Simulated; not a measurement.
# Carriers in LiF (Griceite)

Wanted: the gap, valleys, effective masses and constant-relaxation-time transport of LiF (Griceite).

Program: an electronic-structure code. Level of theory: DFT LDA, scalar-relativistic, plane waves, PAW. Results are calculated unless marked as measured.

### Step 1. Starting point

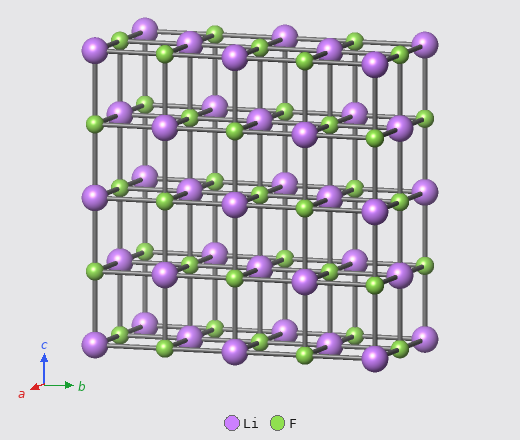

Start, viewed slightly off an axis; lithium purple, fluorine green. 1×2×2 cells are drawn. This picture shows the conventional cell, with its axes. Some periodic images of atoms are drawn too.

### Step 2. A first look on a coarse mesh

A cheap first run: it tells metal from semiconductor and sets the mesh and the occupations of what follows.

File input.yaml:

```yaml
crystal:
  lattice:
    - [0.0, 2.014, 2.014]
    - [2.014, 0.0, 2.014]
    - [2.014, 2.014, 0.0]
  atoms:
    - { symbol: Li, position: [0.0, 0.0, 0.0] }
    - { symbol: F, position: [0.5, 0.5, 0.5] }
kpoints:
  mp_grid: { grid: [8, 8, 8] }
hamiltonian:
  xc: lda
scf:
  occupations: { method: gaussian, width: 0.05 }
output:
  forces: true
  stress: true
  eigenvalues: true
```

On the command line:

```
$ dft run input.yaml --threads 4 --pin off --max-ram 16384MiB --backend cpu --events-out ev --progress --plain --runs-dir out
```

Numbers of over 12 decimals in the logs are rounded to 6 here.

Log:

```text
Engine: dft, x86_64-unknown-linux-gnu
Pseudopotentials: kind: paw
Pseudopotential: Li, paw, valence charge 3, recommended cutoff 420 eV (normal), Li.paw
Pseudopotential: F, paw, valence charge 7, recommended cutoff 420 eV (normal), F.paw
Functional definition: SPW92
  exchange = slater_x
  correlation = pw_c
Crystal: 2 atoms, lattice volume = 16.338 Å³
Basis set: ecut = 420 eV, 331 PW (Γ)
Bands: 9, of which v1, the nominal top of the filled ones, is band 5 counted from 1 (4 counted from 0)
Symmetry: 48 space group operations
Space group: Fm-3m (ITA 225), of the structure as read, at distance tolerance 2.5e-5 Å
k-points: 29 of 512
Non-local potential: Li, projectors of the file, l = 0: 3, l = 1: 2, l = 2: 1
Non-local potential: F, projectors of the file, l = 0: 2, l = 1: 2, l = 2: 1
PAW form: soft (Blöchl's): semilocal exchange-correlation on the pseudo side does not see the compensation charge
PAW frozen core: F, regenerated for the run's functional, and the local potential with it (the file was generated under x = pbe(κ = 0.804, μ = 0.219515), c = pbe(β = 0.066725))
PAW one-centre angular grid: Li, 110 points (default); XC on 64 Gauss nodes
PAW one-centre angular grid: F, 110 points (default); XC on 64 Gauss nodes
Initial density: superposition of atomic densities (neutral atoms: chi_scale 0, normalization atom), corrected by the library's trained network
Initial wavefunctions: pseudopotential atomic-orbital guess
Functional: x = slater, c = lda
SCF iter   1: F=—  HF=-998.687054 eV  |F-HF|=—  |Δ(HF+E_count)|=         —  Δρ=2.12e-2  dr2=5.02e-2  ethr=1.77e-3  ⟨swp⟩=4.3  Hψ=1584  notcnv=0
preconditioner: auto → none  [insulator: Δε(μ)=8.616 eV  Ē_g=21.999 eV  σ=0.050 eV  W_gap=1.00  n_scr=0 (ndim 8)  ℏωp=26.0 eV  f_vac=0.000  D(μ)=0.00/eV (n_scr^D=0)  ε∞_Penn≈2.4]
SCF iter   2: F=—  HF=-998.669368 eV  |F-HF|=—  |Δ(HF+E_count)|=   1.77e-2  Δρ=9.94e-3  dr2=6.49e-3  ethr=5.02e-4  ⟨swp⟩=2.9  Hψ=725  notcnv=0
SCF iter   3: F=—  HF=-998.666538 eV  |F-HF|=—  |Δ(HF+E_count)|=   2.83e-3  Δρ=2.03e-3  dr2=3.57e-4  ethr=6.49e-5  ⟨swp⟩=2.6  Hψ=474  notcnv=0
SCF iter   4: F=—  HF=-998.666162 eV  |F-HF|=—  |Δ(HF+E_count)|=   3.76e-4  Δρ=3.35e-4  dr2=6.78e-6  ethr=3.57e-6  ⟨swp⟩=2.0  Hψ=312  notcnv=0
SCF iter   5: F=—  HF=-998.666156 eV  |F-HF|=—  |Δ(HF+E_count)|=   6.03e-6  Δρ=3.86e-5  dr2=2.04e-7  ethr=6.78e-8  ⟨swp⟩=2.0  Hψ=290  notcnv=0
SCF iter   6: F=-998.666156 eV  HF=-998.666156 eV  |F-HF|=1.00e-10  |Δ(HF+E_count)|=   8.36e-8  Δρ=1.21e-6  dr2=1.63e-10  ethr=1.00e-9  ⟨swp⟩=4.6  Hψ=1013  notcnv=0
SCF 1 converged in 6 iterations: F = -998.666156 eV  dr2 = 1.63e-10
  greatest PAW one-centre occupation: 1.000 electrons in one spin orbital (limit 2), on the Li atom at site 0 (counted from 0), in its partial waves of l = 0
SCF converged after 6 iterations
Free energy (F): -998.666156 eV
Harris-Foulkes:  -998.666156 eV  (|F-HF|=1.00e-10)
Internal energy: -998.666156 eV  (E = F + TS)
E sigma→0 (E₀):  -998.666156 eV
Fermi energy:    5.002596 eV
--- Per-component energies (eV) ---
  E_band       = -118.868547
  E_kinetic    = 228.528484
  E_local      = -639.063630  (includes V_loc(G=0)·N_el)
  E_nonlocal   = 42.865132
  E_hartree    = 221.794478
  E_xc         = -89.573001
  E_vxc        = -116.072505  (∫ρ·V_xc dr)
  E_paw        = -206.203358  (= ΣΔE_a)
  E_vpaw       = -78.717438  (= ΣTr[D̂ρ^β])
  E_aug_tail   = 0.002175  (compensation charges beyond the density's cutoff)
  E_ewald      = -557.129686
  E_core_change = 0.113252  (= ΣΔE_core)
  E_smearing   = -0.000000  (= −TS)
  E_closure    = -0.000000  (closes the sum)
  Σ components = -998.666156   (vs F -998.666156, Δ=0.00e0)
--- Forces (eV/Å), atoms counted from 1 ---
  atom   1  Li    -0.00000000     0.00000000    -0.00000000
  atom   2  F      0.00000000     0.00000000     0.00000000
  max |Σ_I F_I| component: 2.71e-29 eV/Å
--- Stress (GPa, compression-positive) ---
       -6.461982       0.000000       0.000000
        0.000000      -6.461982       0.000000
        0.000000      -0.000000      -6.461982
  P = ⅓ Tr σ = -6.4620 GPa (-64.620 kbar)
--- Band table (eV; the first three rows and the last of 29) ---
  k-point 0: bands = ["-39.1193", "-18.9991", "0.5808", "0.5808", "0.5808", "9.4241", "24.0334", "24.0334", "24.0334"]
  k-point 1: bands = ["-39.1092", "-18.9382", "0.1365", "0.5457", "0.5457", "9.8524", "20.7341", "22.4428", "22.4428"]
  k-point 2: bands = ["-39.0848", "-18.7858", "-0.8176", "0.4628", "0.4628", "10.6335", "18.1151", "20.6683", "20.6683"]
  k-point 28: bands = ["-39.0316", "-18.3001", "-1.5658", "-1.5658", "-0.2281", "15.2329", "15.2329", "17.6006", "19.5056"]
```

Wall time 0.99 s (4 threads of Intel Xeon 6975P-C (Granite Rapids), shared host); peak memory 0.3 GiB; 1.1 s of CPU time.

In the SCF lines HF is the Harris–Foulkes energy and dr2 the Hartree energy of the density residual, in eV; the loop may stop once dr2 is under the threshold and the program's other checks hold. Hψ counts applications of the Hamiltonian.

This step gave:

```
free energy                         : -998.6662 eV
pressure                            : -6.462 GPa
energy per atom                     : -499.3331 eV
volume per atom                     : 8.169 Å³/atom
VBM k                               : 0, 0, 0
CBM k                               : 0, 0, 0
gap on the ground-state mesh        : 8.843 eV
direct gap on the ground-state mesh : 8.843 eV
```

The cell starts stretched (-6.5 GPa), and the mesh shows a gap of 8.84 eV.

### Step 3. Run at the given cell

The cell keeps its given size, so that the results do not carry the functional's error in volume. Symmetry or small forces leave the ions in place.

input.yaml, the sections that differ from step 2:

```yaml
kpoints:
  mp_grid: { grid: [10, 10, 10] }
scf:
  occupations: { method: gaussian, width: 0.02 }
output:
  forces: true
  stress: true
  eigenvalues: true
  populations: true
# crystal, hamiltonian: as in step 2
```

Log:

```text
[...]
Crystal: 2 atoms, lattice volume = 16.338 Å³
Basis set: ecut = 420 eV, 331 PW (Γ)
Bands: 9, of which v1, the nominal top of the filled ones, is band 5 counted from 1 (4 counted from 0)
Symmetry: 48 space group operations
[...]
k-points: 47 of 1000
[...]
SCF iter   1: F=—  HF=-998.687102 eV  |F-HF|=—  |Δ(HF+E_count)|=         —  Δρ=2.16e-2  dr2=5.21e-2  ethr=1.77e-3  ⟨swp⟩=4.9  Hψ=2637  notcnv=0
[...]
SCF iter   6: F=-998.666306 eV  HF=-998.666306 eV  |F-HF|=1.72e-11  |Δ(HF+E_count)|=   2.53e-8  Δρ=8.02e-7  dr2=5.08e-11  ethr=4.96e-10  ⟨swp⟩=1.5  Hψ=1270  notcnv=0
SCF 1 converged in 6 iterations: F = -998.666306 eV  dr2 = 5.08e-11
[...]
SCF converged after 6 iterations
Free energy (F): -998.666306 eV
[...]
Internal energy: -998.666306 eV  (E = F + TS)
E sigma→0 (E₀):  -998.666306 eV
Fermi energy:    5.002494 eV
[...]
--- Stress (GPa, compression-positive) ---
       -6.459023       0.000000      -0.000000
        0.000000      -6.459023      -0.000000
       -0.000000       0.000000      -6.459023
  P = ⅓ Tr σ = -6.4590 GPa (-64.590 kbar)
--- Band table (eV; the first three rows and the last of 47) ---
[...]
--- Löwdin populations: 2 sites ---
  site symbol       q [e]
     0     Li      2.2285
     1      F      7.7075
  spilling = 0.006402 (of n_electrons = 10.000000)
```

It took 0.21 s on 4 threads; peak memory 0.32 GiB; 0.47 s of CPU time.

Numbers from this step:

```yaml
free_energy: -998.6663 eV
pressure: -6.459 GPa
energy_per_atom: -499.3332 eV
```

At this level the gap is 8.84 eV on the k-mesh of the self-consistent run, which can miss the band edges.

### Step 4. Band mesh and path

A mesh of 22×22×22 points at fixed density shows where the extrema lie and feeds the interpolation.

input.yaml, the sections that differ from step 3:

```yaml
kpoints:
  mp_grid: { grid: [10, 10, 10] }
  band_path:
    path:
      - [[0.0, 0.0, 0.0], [0.5, 0.0, 0.5], [0.625, 0.25, 0.625]]
      - [[0.375, 0.375, 0.75], [0.0, 0.0, 0.0], [0.5, 0.5, 0.5], [0.5, 0.25, 0.75], [0.5, 0.0, 0.5]]
    npoints: 8
scf:
  occupations: { method: gaussian, width: 0.01 }
  n_extra_bands: 8
output:
  eigenvalues: true
  boltztrap: { nscf_kmesh: [22, 22, 22] }
checkpoint:
  read: start.run
  write: ck
  compress: false
  write_wavefunctions: false
  write_every: 100000
# crystal, hamiltonian: as in step 3
```

Log:

```text
[...]
Crystal: 2 atoms, lattice volume = 16.338 Å³
Basis set: ecut = 420 eV, 331 PW (Γ)
Bands: 13, of which v1, the nominal top of the filled ones, is band 5 counted from 1 (4 counted from 0)
Symmetry: 48 space group operations
[...]
k-points: 47 of 1000
[...]
Stability of the state it starts from, as read at its close in the unpolarized treatment: not read negative (Ritz values of 1 − χ₀K, real part plus size of imaginary part, from 1.1 to 2.4, by its mixing steps under the symmetry group of the SCF that read it)
[...]
iter 1 solved again at ethr=6.52e-6 eV; its pass at ethr=3.10e-3 eV (dr2=6.52e-4 eV) is discarded
SCF iter   1: F=—  HF=-998.666306 eV  |F-HF|=—  |Δ(HF+E_count)|=         —  Δρ=4.03e-6  dr2=6.44e-10  ethr=6.52e-6  ⟨swp⟩=2.5  Hψ=4435  notcnv=0
eigensolver tolerance schedule: the retry pair's looser diagonalisation over-reported the residual by 1012096.35 of it (diagonalisation noise at an unbounded share of the residual, at the tolerance the schedule requests for it); recorded, not acted on — ethr = c·dr2/N_el stays at c = 1.0e-1
[...]
SCF iter   2: F=—  HF=-998.666306 eV  |F-HF|=—  |Δ(HF+E_count)|=   4.74e-7  Δρ=4.01e-6  dr2=8.62e-10  ethr=6.44e-12  ⟨swp⟩=4.3  Hψ=2167  notcnv=0
SCF iter   3: F=-998.666306 eV  HF=-998.666306 eV  |F-HF|=1.37e-10  |Δ(HF+E_count)|=  2.89e-10  Δρ=1.86e-6  dr2=1.33e-10  ethr=6.44e-12  ⟨swp⟩=1.0  Hψ=1560  notcnv=0
SCF 1 converged in 3 iterations: F = -998.666306 eV  dr2 = 1.33e-10
[...]
NSCF: frozen V_eff on 50 k-points
[...]
SCF converged after 3 iterations
Free energy (F): -998.666306 eV
[...]
Internal energy: -998.666306 eV  (E = F + TS)
E sigma→0 (E₀):  -998.666306 eV
Fermi energy:    5.002467 eV
[...]
--- Band table (eV; the first three rows and the last of 47) ---
  k-point 0: bands = [... 1 lower, -18.9991, 0.5808, 0.5808, 0.5808, 9.4241, 24.0334, 24.0334, 24.0334, ... 4 higher]
  k-point 1: bands = [... 1 lower, -18.9596, 0.2867, 0.5576, 0.5576, 9.7103, 21.4244, 22.8203, 22.8203, ... 4 higher]
  k-point 2: bands = [... 1 lower, -18.8534, -0.4179, 0.4983, 0.4983, 10.3382, 18.9743, 21.3346, 21.3346, ... 4 higher]
  k-point 46: bands = [... 1 lower, -18.2971, -1.8759, -1.2396, -0.2488, 15.1154, 15.4256, 17.6184, 19.5756, ... 4 higher]
```

Wall time 0.5 s (4 threads); peak memory 0.32 GiB.

Electronic bands along the path, in eV, zero at the Fermi level of the run; v1 is the highest filled band, c1 the lowest empty one:

| point | v3 | v2 | v1 | c1 |
| --- | --- | --- | --- | --- |
| Γ | -4.42 | -4.42 | -4.42 | 4.42 |
| X | -7.53 | -5.45 | -5.45 | 10.00 |
| U | -7.00 | -6.03 | -5.18 | 9.67 |
| jump to K | -7.00 | -6.03 | -5.18 | 9.67 |
| Γ | -4.42 | -4.42 | -4.42 | 4.42 |
| L | -7.00 | -4.65 | -4.65 | 5.98 |
| W | -6.57 | -6.57 | -5.23 | 10.23 |
| X | -7.53 | -5.45 | -5.45 | 10.00 |

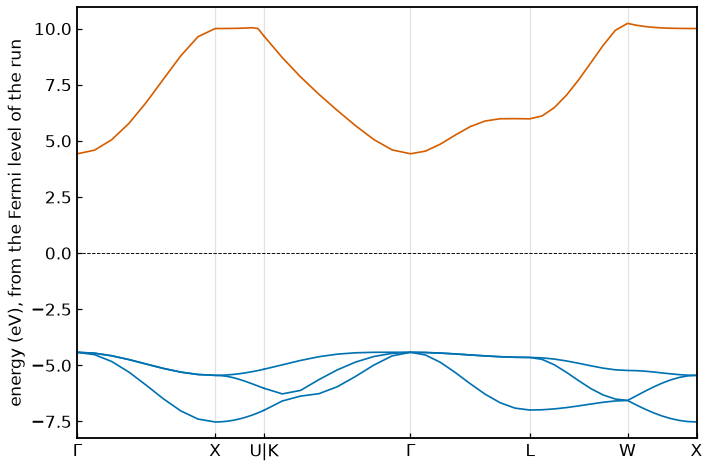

Electronic bands along the path; lines of filled and empty bands in two colours.

The path shows a nearly direct (within 0.01 eV) gap of 8.84 eV (valence top between K and Γ, conduction bottom at Γ).

### Step 5. Locating the extrema

An extremum need not lie on a mesh point. Small steps around each candidate give slope and curvature, and a Newton step moves towards the true extremum.

input.yaml, the sections that differ from step 4:

```yaml
kpoints:
  mp_grid: { grid: [10, 10, 10] }
output:
  eigenvalues: true
  eigenstates:
    kpoints:
      - [0.0, 0.045454545, -0.045454545]
      - [0.0, 0.065136941, -0.02577215]
      - [0.019682396, 0.045454545, -0.02577215]
      - [0.019682396, 0.065136941, -0.045454545]
      - [0.013917555, 0.059372101, -0.017619435]
      - [-0.013917555, 0.059372101, -0.045454545]
      - [0.013917555, 0.073289656, -0.03153699]
      - [-0.013917555, 0.045454545, -0.03153699]
      - [0.027835111, 0.059372101, -0.03153699]
      - [0.0, 0.03153699, -0.03153699]
      - [0.0, 0.02577215, -0.065136941]
      - [-0.019682396, 0.045454545, -0.065136941]
      - [-0.019682396, 0.02577215, -0.045454545]
      - [-0.013917555, 0.03153699, -0.073289656]
      - [0.013917555, 0.03153699, -0.045454545]
      - [-0.013917555, 0.017619435, -0.059372101]
      - [0.013917555, 0.045454545, -0.059372101]
      - [-0.027835111, 0.03153699, -0.059372101]
      - [0.0, 0.059372101, -0.059372101]
# crystal, hamiltonian, scf, checkpoint: as in step 4
```

Log:

```text
[...]
Crystal: 2 atoms, lattice volume = 16.338 Å³
Basis set: ecut = 420 eV, 331 PW (Γ)
Bands: 13, of which v1, the nominal top of the filled ones, is band 5 counted from 1 (4 counted from 0)
Symmetry: 48 space group operations
[...]
k-points: 47 of 1000
[...]
SCF iter   3: F=-998.666306 eV  HF=-998.666306 eV  |F-HF|=1.37e-10  |Δ(HF+E_count)|=  2.89e-10  Δρ=1.86e-6  dr2=1.33e-10  ethr=6.44e-12  ⟨swp⟩=1.0  Hψ=1560  notcnv=0
SCF 1 converged in 3 iterations: F = -998.666306 eV  dr2 = 1.33e-10
[...]
SCF converged after 3 iterations
Free energy (F): -998.666306 eV
[...]
Internal energy: -998.666306 eV  (E = F + TS)
E sigma→0 (E₀):  -998.666306 eV
Fermi energy:    5.002467 eV
[...]
--- Band table (eV; the first three rows and the last of 47) ---
  k-point 0: bands = [... 1 lower, -18.9991, 0.5808, 0.5808, 0.5808, 9.4241, 24.0334, 24.0334, 24.0334, ... 4 higher]
  k-point 1: bands = [... 1 lower, -18.9596, 0.2867, 0.5576, 0.5576, 9.7103, 21.4244, 22.8203, 22.8203, ... 4 higher]
  k-point 2: bands = [... 1 lower, -18.8534, -0.4179, 0.4983, 0.4983, 10.3382, 18.9743, 21.3346, 21.3346, ... 4 higher]
  k-point 46: bands = [... 1 lower, -18.2971, -1.8759, -1.2396, -0.2488, 15.1154, 15.4256, 17.6184, 19.5756, ... 4 higher]
```

Elapsed: 0.22 s, on 4 threads; peak memory 0.3 GiB.

### Step 6. Search between mesh points

input.yaml, the sections that differ from step 5:

```yaml
output:
  eigenvalues: true
  eigenstates:
    kpoints:
      - [0.0, 0.051419726, -0.051419726]
      - [0.0, 0.057980525, -0.044858928]
      - [0.006560799, 0.051419726, -0.044858928]
      - [0.006560799, 0.057980525, -0.051419726]
      - [0.004639185, 0.056058911, -0.042141356]
      - [-0.004639185, 0.056058911, -0.051419726]
      - [0.004639185, 0.060698097, -0.046780541]
      - [-0.004639185, 0.051419726, -0.046780541]
      - [0.00927837, 0.056058911, -0.046780541]
      - [0.0, 0.046780541, -0.046780541]
      - [0.0, 0.044858928, -0.057980525]
      - [-0.006560799, 0.051419726, -0.057980525]
      - [-0.006560799, 0.044858928, -0.051419726]
      - [-0.004639185, 0.046780541, -0.060698097]
      - [0.004639185, 0.046780541, -0.051419726]
      - [-0.004639185, 0.042141356, -0.056058911]
      - [0.004639185, 0.051419726, -0.056058911]
      - [-0.00927837, 0.046780541, -0.056058911]
      - [0.0, 0.056058911, -0.056058911]
# crystal, kpoints, hamiltonian, scf, checkpoint: as in step 5
```

Log:

```text
[...]
Crystal: 2 atoms, lattice volume = 16.338 Å³
Basis set: ecut = 420 eV, 331 PW (Γ)
Bands: 13, of which v1, the nominal top of the filled ones, is band 5 counted from 1 (4 counted from 0)
Symmetry: 48 space group operations
[...]
k-points: 47 of 1000
[...]
--- Band table (eV; the first three rows and the last of 47) ---
  k-point 0: bands = [... 1 lower, -18.9991, 0.5808, 0.5808, 0.5808, 9.4241, 24.0334, 24.0334, 24.0334, ... 4 higher]
  k-point 1: bands = [... 1 lower, -18.9596, 0.2867, 0.5576, 0.5576, 9.7103, 21.4244, 22.8203, 22.8203, ... 4 higher]
  k-point 2: bands = [... 1 lower, -18.8534, -0.4179, 0.4983, 0.4983, 10.3382, 18.9743, 21.3346, 21.3346, ... 4 higher]
  k-point 46: bands = [... 1 lower, -18.2971, -1.8759, -1.2396, -0.2488, 15.1154, 15.4256, 17.6184, 19.5756, ... 4 higher]
[key lines of the parts left out:]
SCF converged after 3 iterations
Free energy (F): -998.666306 eV
Fermi energy:    5.002467 eV
```

It took 0.22 s on 4 threads; peak memory 0.31 GiB; 0.48 s of CPU time.

[end of part 1 of 2]

[Launcher and loader lines and one remark on files are left out of these logs.]

[Logs are printed without paths, hosts, clocks, repeated set-up lines and the standing remarks that a program may print on its own settings, such as how far it seeks lower states.]

[Hosts, paths, dates, database ids (printed as entryN), source tags and the programs' standing remarks are cut or masked in the printed files.]
